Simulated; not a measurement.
**Single-point calculation of Os3O**

The run: single-point calculation of Os3O (slab, 4 atoms in the cell). Method and program: DFT PBE, scalar-relativistic, plane waves, PAW, spin-polarised.

The structure derives from an entry of the Crystallography Open Database. Figures and captions count atoms from 1; the log counts them from 0 in places.

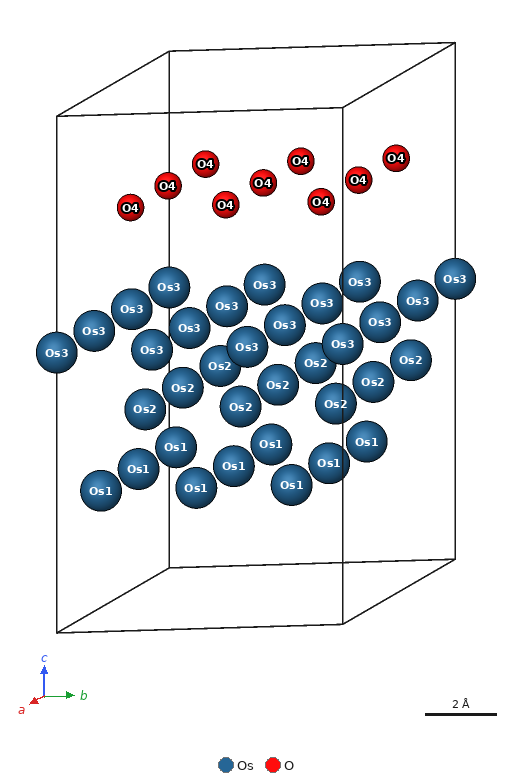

The structure (ball-and-stick view of the 3 × 3 repeat of the cell, with the vacuum cut short, seen slightly off an axis; atoms are numbered from 1 in the order of the input).

### The input
```yaml
crystal:
  lattice:
    - [2.7264182952, 0.0, 0.0]
    - [-1.3632091476, 2.361147505, 0.0]
    - [0.0, 0.0, 21.2867943018]
  atoms:
    - { symbol: Os, position: [0.6666666667, 0.3333333333, 0.1879099287] }
    - { symbol: Os, position: [0.3333333333, 0.6666666667, 0.2886025112] }
    - { symbol: Os, position: [0.0, 0.0, 0.3892927316] }
    - { symbol: O, position: [0.4444444444, -0.4444444444, 0.570156038], spin: 2.0 }
basis:
  ecutwfc: 420
kpoints:
  mp_grid: { grid: [12, 12, 1] }
hamiltonian:
  xc: pbe
scf:
  occupations: { method: gaussian, width: 0.1 }
output:
  forces: true
  eigenvalues: true
  populations: true
magnetization:
  spin_polarized: true
efield:
  axis: 3
  dipole_correction: true
  ramp_width: 0.04
```

Run on 1 thread of AMD EPYC (Zen 5), 16 GiB of memory available, shared host.

Command:
```bash
dft run input.yaml --threads 1 --pin off --max-ram 3072MiB --backend cpu --events-out ev --progress --plain --runs-dir out
```

### The program's output
```
Engine: dft, x86_64-unknown-linux-gnu
Pseudopotentials: kind: paw
Pseudopotential: Os, paw, valence charge 16, recommended cutoff 420 eV (normal), Os.paw
Pseudopotential: O, paw, valence charge 6, recommended cutoff 420 eV (normal), O.paw
Functional definition: PBE
  parameter kappa = 0.804
  parameter beta = 0.06672455060314922
  exchange = pbe_x(kappa = kappa, mu = beta*pi^2/3)
  correlation = pbe_c(beta = beta)
Crystal: 4 atoms, lattice volume = 137.033 Å³
Basis set: ecut = 420 eV, 2705 PW (Γ), exchange–correlation on 40×40×288 points (8 copies of the dense FFT grid, shifted against one another)
Bands: 34, of which v1, the nominal top of the filled ones, is band 27 counted from 1 (26 counted from 0)
Symmetry: 2 space group operations
k-points: 43 of 144 (time reversal used)
Non-local potential: Os, projectors of the file, l = 0: 3, l = 1: 2, l = 2: 2, l = 3: 1
Non-local potential: O, projectors of the file, l = 0: 2, l = 1: 2, l = 2: 1
PAW form: soft (Blöchl's): semilocal exchange-correlation on the pseudo side does not see the compensation charge
PAW one-centre angular grid: Os, 590 points (default); XC on 64 Gauss nodes
PAW one-centre angular grid: O, 110 points (default); XC on 64 Gauss nodes
Starting moments: Σ|m| = 2 μB on 1 of 4 sites
Initial wavefunctions: pseudopotential atomic-orbital guess
Functional: x = pbe(κ = 0.804, μ = 0.2195149727645171), c = pbe(β = 0.06672455060314922)
SCF iter   1: F=—  HF=-34714.252449 eV  |F-HF|=—  |Δ(HF+E_count)|=         —  Δρ=1.90e-2 (↑1.90e-2 ↓1.87e-2)  dr2=3.79e0  dr2_m=1.63e-2  M=1.756 μB ∫|m|=1.782 μB  β_m=1.00  ethr=3.10e-3  p=-0.000 e·Å  D=-9.27e-7 V/Å  ΔV_dip=0.00 eV  dr2_dipole=1.24e0  V_vac-E_F(+/−)=6.93/6.93 eV  ⟨swp⟩=8.2  Hψ=13615  notcnv=0
Mixer restart at iter 1: flushing history
efield: sawtooth ramp at fractional position 0.8590 (placed from the atoms, in the widest stretch of the axis that holds none; the zero of the levels goes with the place), width 0.0400; the density the first Hamiltonian is built on has a dipole p = -0.000 e·Å; the dipole correction subtracts the counter field D = -9.27e-7 V/Å, which shifts the + side's vacuum level by +0.00 eV against the − side's; the planar-averaged density in the ramp window peaks in size at 2.5e-6 e/Å³
preconditioner: auto → LDOS  [metal: Δε(μ)=0.078 eV  Ē_g=6.602 eV  σ=0.100 eV  W_gap=0.37  n_scr=14 (ndim 8)  ℏωp=17.4 eV  f_vac=0.499  D(μ)=2.78/eV (n_scr^D=12)]
spin=Collinear: LDOS preconditioning applied to the charge; magnetization (m = ρ↑ − ρ↓) channel mixes plain (no charge-response kernel on spin).
SCF iter   2: F=—  HF=-34713.647961 eV  |F-HF|=—  |Δ(HF+E_count)|=   6.04e-1  Δρ=1.06e-2 (↑1.06e-2 ↓9.87e-3)  dr2=1.32e0  dr2_m=3.12e-3  M=1.779 μB ∫|m|=1.819 μB  β_m=0.40  ethr=3.10e-3  p=-0.034 e·Å  D=-4.50e-2 V/Å  ΔV_dip=0.96 eV  dr2_dipole=6.86e-1  V_vac-E_F(+/−)=7.03/6.07 eV  ⟨swp⟩=2.2  Hψ=5226  notcnv=0  defer=98
density mixer auto → msr1: a metal under ldos (density of states about μ 1.89 of a free-electron gas's, 14 screened modes)
SCF iter   3: F=—  HF=-34713.524557 eV  |F-HF|=—  |Δ(HF+E_count)|=   1.23e-1  Δρ=4.73e-3 (↑4.73e-3 ↓4.68e-3)  dr2=2.46e-1  dr2_m=1.08e-2  M=1.884 μB ∫|m|=1.906 μB  β_m=0.57  ethr=2.44e-3  p=-0.063 e·Å  D=-8.30e-2 V/Å  ΔV_dip=1.77 eV  dr2_dipole=1.43e-1  V_vac-E_F(+/−)=7.27/5.50 eV  ⟨swp⟩=2.8  Hψ=4466  notcnv=0  defer=98
SCF iter   4: F=—  HF=-34713.527326 eV  |F-HF|=—  |Δ(HF+E_count)|=   2.77e-3  Δρ=2.96e-3 (↑1.86e-3 ↓2.96e-3)  dr2=9.87e-3  dr2_m=6.38e-3  M=1.978 μB ∫|m|=1.991 μB  β_m=0.73  ethr=4.56e-4  p=-0.080 e·Å  D=-1.05e-1 V/Å  ΔV_dip=2.24 eV  dr2_dipole=2.42e-3  V_vac-E_F(+/−)=7.51/5.27 eV  ⟨swp⟩=1.9  Hψ=3852  notcnv=0  defer=95
SCF iter   5: F=—  HF=-34713.531548 eV  |F-HF|=—  |Δ(HF+E_count)|=   4.22e-3  Δρ=1.27e-3 (↑8.08e-4 ↓1.27e-3)  dr2=4.75e-3  dr2_m=9.96e-4  M=1.984 μB ∫|m|=1.997 μB  β_m=0.87  ethr=1.83e-5  p=-0.080 e·Å  D=-1.06e-1 V/Å  ΔV_dip=2.25 eV  dr2_dipole=3.60e-4  V_vac-E_F(+/−)=7.52/5.27 eV  ⟨swp⟩=2.8  Hψ=5035  notcnv=0  defer=95
SCF iter   6: F=—  HF=-34713.531997 eV  |F-HF|=—  |Δ(HF+E_count)|=   4.49e-4  Δρ=6.78e-4 (↑3.05e-4 ↓6.78e-4)  dr2=3.05e-3  dr2_m=1.62e-4  M=1.989 μB ∫|m|=2.001 μB  β_m=0.87  ethr=8.79e-6  p=-0.080 e·Å  D=-1.06e-1 V/Å  ΔV_dip=2.25 eV  dr2_dipole=1.55e-3  V_vac-E_F(+/−)=7.48/5.24 eV  ⟨swp⟩=2.1  Hψ=4362  notcnv=0  defer=95
SCF iter   7: F=—  HF=-34713.532031 eV  |F-HF|=—  |Δ(HF+E_count)|=   3.41e-5  Δρ=3.51e-4 (↑1.94e-4 ↓3.51e-4)  dr2=4.44e-4  dr2_m=4.49e-5  M=1.986 μB ∫|m|=1.998 μB  β_m=0.87  ethr=5.65e-6  p=-0.078 e·Å  D=-1.04e-1 V/Å  ΔV_dip=2.20 eV  dr2_dipole=2.96e-5  V_vac-E_F(+/−)=7.45/5.25 eV  ⟨swp⟩=2.0  Hψ=4170  notcnv=0  defer=95
SCF iter   8: F=—  HF=-34713.532091 eV  |F-HF|=—  |Δ(HF+E_count)|=   6.03e-5  Δρ=2.01e-4 (↑1.33e-4 ↓2.01e-4)  dr2=3.44e-4  dr2_m=8.88e-6  M=1.986 μB ∫|m|=1.998 μB  β_m=0.73  ethr=8.22e-7  p=-0.078 e·Å  D=-1.03e-1 V/Å  ΔV_dip=2.19 eV  dr2_dipole=2.18e-7  V_vac-E_F(+/−)=7.43/5.25 eV  ⟨swp⟩=3.0  Hψ=5900  notcnv=0  defer=95
SCF iter   9: F=—  HF=-34713.532033 eV  |F-HF|=—  |Δ(HF+E_count)|=   5.80e-5  Δρ=4.15e-5 (↑4.09e-5 ↓4.15e-5)  dr2=6.62e-6  dr2_m=5.72e-7  M=1.987 μB ∫|m|=1.999 μB  β_m=0.75  ethr=6.37e-7  p=-0.077 e·Å  D=-1.02e-1 V/Å  ΔV_dip=2.17 eV  dr2_dipole=2.15e-7  V_vac-E_F(+/−)=7.42/5.25 eV  ⟨swp⟩=2.0  Hψ=4191  notcnv=0  defer=95
SCF iter  10: F=—  HF=-34713.532033 eV  |F-HF|=—  |Δ(HF+E_count)|=   4.41e-7  Δρ=1.67e-5 (↑1.08e-5 ↓1.67e-5)  dr2=2.59e-6  dr2_m=1.03e-7  M=1.987 μB ∫|m|=1.999 μB  β_m=0.82  ethr=1.23e-8  p=-0.077 e·Å  D=-1.02e-1 V/Å  ΔV_dip=2.17 eV  dr2_dipole=7.21e-7  V_vac-E_F(+/−)=7.42/5.25 eV  ⟨swp⟩=3.3  Hψ=5947  notcnv=0  defer=95
SCF iter  11: F=—  HF=-34713.532033 eV  |F-HF|=—  |Δ(HF+E_count)|=   2.84e-7  Δρ=4.62e-6 (↑4.14e-6 ↓4.62e-6)  dr2=2.57e-7  dr2_m=8.16e-9  M=1.987 μB ∫|m|=1.999 μB  β_m=0.86  ethr=4.79e-9  p=-0.077 e·Å  D=-1.02e-1 V/Å  ΔV_dip=2.16 eV  dr2_dipole=1.08e-8  V_vac-E_F(+/−)=7.41/5.25 eV  ⟨swp⟩=2.0  Hψ=4027  notcnv=0  defer=95
SCF iter  12: F=—  HF=-34713.532033 eV  |F-HF|=—  |Δ(HF+E_count)|=   8.91e-8  Δρ=7.04e-6 (↑1.35e-6 ↓7.04e-6)  dr2=6.16e-7  dr2_m=1.49e-8  M=1.987 μB ∫|m|=1.999 μB  β_m=0.90  ethr=4.77e-10  p=-0.077 e·Å  D=-1.02e-1 V/Å  ΔV_dip=2.16 eV  dr2_dipole=3.53e-7  V_vac-E_F(+/−)=7.41/5.25 eV  ⟨swp⟩=2.1  Hψ=4202  notcnv=0  defer=95
SCF iter  13: F=-34713.532033 eV  HF=-34713.532033 eV  |F-HF|=9.90e-9  |Δ(HF+E_count)|=   1.06e-9  Δρ=2.31e-6 (↑1.36e-6 ↓2.31e-6)  dr2=1.62e-8  dr2_m=1.76e-9  M=1.987 μB ∫|m|=1.999 μB  ethr=1.85e-10  p=-0.077 e·Å  D=-1.02e-1 V/Å  ΔV_dip=2.16 eV  dr2_dipole=7.93e-10  V_vac-E_F(+/−)=7.41/5.25 eV  ⟨swp⟩=10.4  Hψ=12424  notcnv=0
SCF 1 converged in 13 iterations: F = -34713.532033 eV  dr2 = 1.62e-8
  greatest PAW one-centre occupation: 1.000 electrons in one spin orbital (limit 2), on the Os atom at site 1 (counted from 0), in its partial waves of l = 0
```

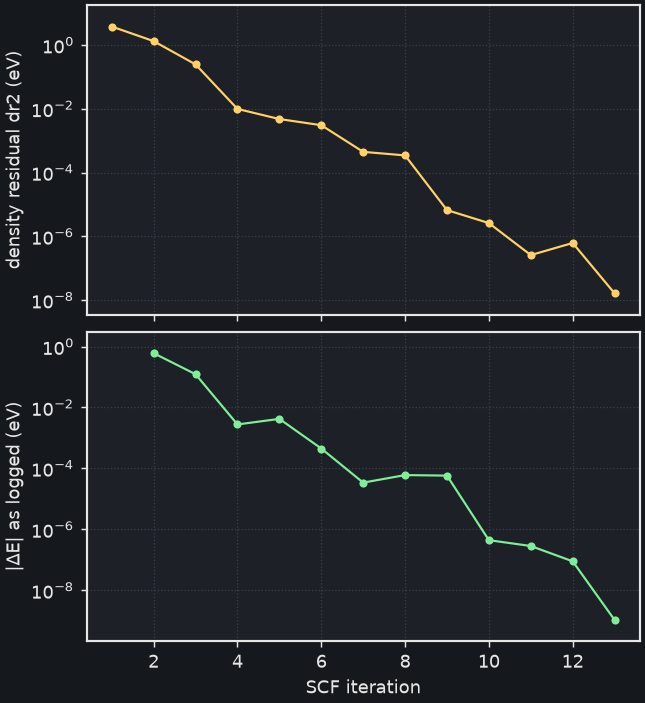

Convergence of the self-consistent field: density residual dr2 and size of the energy change against the SCF iteration. The residual comes down, with one marked jump up, by a factor of about 2.5, at step 12.

```
SCF converged after 13 iterations
Magnetization: 1.9870 μB (27.9935 up, 26.0065 down)
Absolute magnetization: 1.9992 μB (∫|ρ↑−ρ↓|, with the PAW one-centre terms)
Spin contamination: 0.0700 ħ² per cell (⟨S²⟩ above its minimum at these occupations)
Per-site moments (μB) at R_I (Å): [(0.0053010586394743745, 1.096974295352202), (0.01189373102524928, 1.0969575780582739), (0.01530569165255099, 1.0969575780582739), (1.8996267377290916, 1.1246475467725257)]
Free energy (F): -34713.532033 eV
Harris-Foulkes:  -34713.532033 eV  (|F-HF|=9.90e-9)
Internal energy: -34713.513502 eV  (E = F + TS)
E sigma→0 (E₀):  -34713.522768 eV
Entropy (-TS):   -0.018531 eV (-4.633 meV/atom)
Fermi energy:    4.227117 eV
Dipole field:    D = -0.101681 V/Å  (p = -0.077002 e·Å, saw-weighted, corrected)
Work function:   Φ+ = 7.4131 eV   Φ− = 5.2487 eV
Levels:          The Fermi level and band energies are counted from a zero that moves with the ramp; work functions are not
--- Per-component energies (eV) ---
  E_band       = -1237.988412
  E_kinetic    = 1845.976640
  E_local      = -56952.495771  (includes V_loc(G=0)·N_el)
  E_nonlocal   = 44.494908
  E_hartree    = 27714.817541
  E_xc         = -866.623643
  E_vxc        = -936.262816  (∫ρ·V_xc dr)
  E_paw        = -27191.851026  (= ΣΔE_a)
  E_vpaw       = -662.440186  (= ΣTr[D̂ρ^β])
  E_aug_tail   = 0.001940  (compensation charges beyond the density's cutoff)
  E_efield     = 0.003915  (sawtooth field / dipole correction)
  E_vefield    = -6.905376  (∫n·V_field dr)
  E_ewald      = 20692.161994
  E_smearing   = -0.018531  (= −TS)
  E_closure    = 0.000000  (closes the sum)
  Σ components = -34713.532033   (vs F -34713.532033, Δ=0.00e0)
--- Forces (eV/Å), atoms counted from 1 ---
  atom   1  Os     0.00038716    -0.00022353    -0.03968899
  atom   2  Os    -0.00003587     0.00002071     0.12511017
  atom   3  Os    -0.00065845     0.00038015     0.04041426
  atom   4  O      0.00030766    -0.00017763    -0.12588913
  max |Σ_I F_I| component: 5.37e-5 eV/Å
--- Band table (eV; the first three rows and the last of 86) ---
  k-point 0 ↑: bands = ["-82.4754", "-81.8892", "-81.8813", "-42.1901", "-41.5228", "-41.5228", "-41.3739", "-41.1314", "-40.9092", "-40.9086", "-40.9007", "-40.9002", "-14.2861", "-5.7478", "-3.5663", "-3.2548", "0.3589", "1.0648", "1.0649", "1.3304", "1.3512", "1.6278", "1.6280", "2.1532", "2.1535", "2.6960", "2.6977", "3.3835", "4.1773", "4.1774", "4.8571", "4.8825", "4.8832", "6.2828"]
  k-point 1 ↑: bands = ["-82.4711", "-81.8852", "-81.8775", "-42.1753", "-41.5955", "-41.5362", "-41.3471", "-41.1405", "-40.9558", "-40.9508", "-40.9211", "-40.9119", "-14.2375", "-5.4701", "-3.2881", "-2.9798", "0.3939", "0.6664", "1.0439", "1.2738", "1.2878", "1.7713", "1.8288", "2.0785", "2.3932", "2.5005", "2.6617", "2.9756", "3.9734", "4.0316", "4.1854", "4.9391", "5.4654", "6.3062"]
  k-point 2 ↑: bands = ["-82.4595", "-81.8745", "-81.8669", "-42.1356", "-41.7590", "-41.5726", "-41.3091", "-41.1790", "-41.0972", "-41.0556", "-40.9549", "-40.9434", "-14.1018", "-4.7122", "-2.5942", "-2.2637", "-0.0221", "0.3819", "0.5652", "1.0661", "1.7086", "1.8511", "1.9796", "2.0083", "2.1170", "2.5503", "2.5671", "3.0883", "3.2086", "3.9359", "4.1964", "4.9684", "6.3668", "6.4026"]
  k-point 42 ↓: bands = ["-82.4052", "-81.8227", "-81.8205", "-42.3347", "-42.0318", "-41.7113", "-41.6590", "-41.4900", "-41.2584", "-41.1633", "-41.0861", "-41.0657", "-10.1168", "-3.0106", "-2.6266", "-2.0242", "-1.5637", "0.0193", "1.0178", "1.4976", "2.1386", "2.6640", "3.7986", "3.8683", "4.7619", "5.3129", "5.6012", "5.6826", "6.0460", "6.4968", "7.1350", "7.2672", "8.1419", "8.8194"]
--- Löwdin populations: 4 sites ---
  site symbol       q [e]    m [muB]
     0     Os     15.8905     0.0057
     1     Os     15.7149     0.0139
     2     Os     15.8554     0.0199
     3      O      6.0470     1.9456
  spilling = 0.009117 (of n_electrons = 54.000000)
```

### File populations.tsv
```
# site	symbol	l	j	q_up	q_dn
# orbitals = lowdin
# n_electrons = 54.000000
# spilling = 0.009117
0	Os	0_5S	-	0.994581	0.994579
0	Os	0_6S	-	0.505279	0.505017
0	Os	1_5P	-	2.996740	2.996726
0	Os	2_5D	-	3.451505	3.446034
1	Os	0_5S	-	0.992309	0.992305
1	Os	0_6S	-	0.452097	0.452184
1	Os	1_5P	-	2.998218	2.998210
1	Os	2_5D	-	3.421733	3.407799
2	Os	0_5S	-	0.994578	0.994583
2	Os	0_6S	-	0.496726	0.493346
2	Os	1_5P	-	2.996668	2.996612
2	Os	2_5D	-	3.449674	3.433223
3	O	0_2S	-	0.999808	0.997533
3	O	1_2P	-	2.996462	1.053173
```

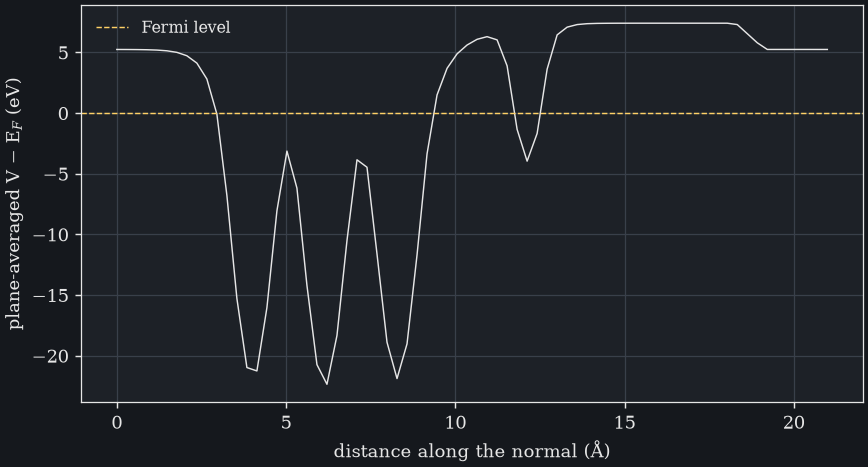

Plane average of the electrostatic potential energy of an electron across the cell, from the Fermi level. The vacuum level lies 7.41 eV above the Fermi level on the upper side and 5.25 eV on the lower.

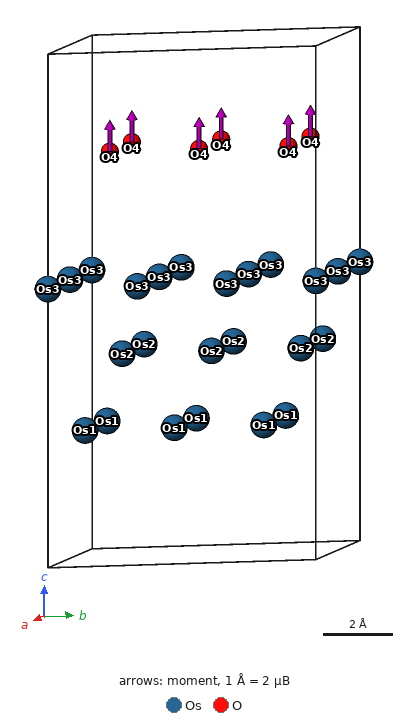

Magnetic moments of the sites as pink arrows (ball-and-stick view of the 2 × 3 repeat of the cell, with the vacuum cut short, seen slightly off an axis; atoms are numbered from 1 in the order of the input); small moments hardly show. The run is collinear, so the axis drawn is arbitrary. Site moments: O4 (1.90 μB). They are counted near the atoms and needn't add up to the moment of the cell.

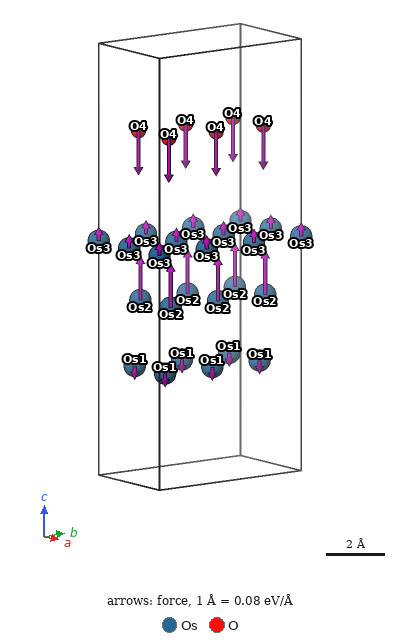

Forces on the atoms as pink arrows (ball-and-stick view of the 2 × 3 repeat of the cell, with the vacuum cut short, seen slightly off an axis; atoms are numbered from 1 in the order of the input). The largest act on O4 (0.13 eV/Å); Os2 (0.13 eV/Å); Os1, Os3 (0.04 eV/Å). The geometry is not a stationary point of this energy.

### Results in brief

| quantity | value |
| --- | --- |
| outcome | converged |
| electrons treated | 54 |
| free energy | −34713.5320 eV |
| work function, top face | 7.41 eV |
| work function, bottom face | 5.25 eV |
| Fermi energy | 4.227 eV |
| gap on the k-point mesh | none (metallic) |
| net moment of the cell | 1.99 μB |
| integrated absolute moment | 2.00 μB |
| work function (upper face) | 7.41 eV |
| largest force (length of the vector) | 0.126 eV/Å |
| wall time | 15 s |
| peak memory | 0.67 GiB |

Spin–orbit coupling is left out, which matters for Os.
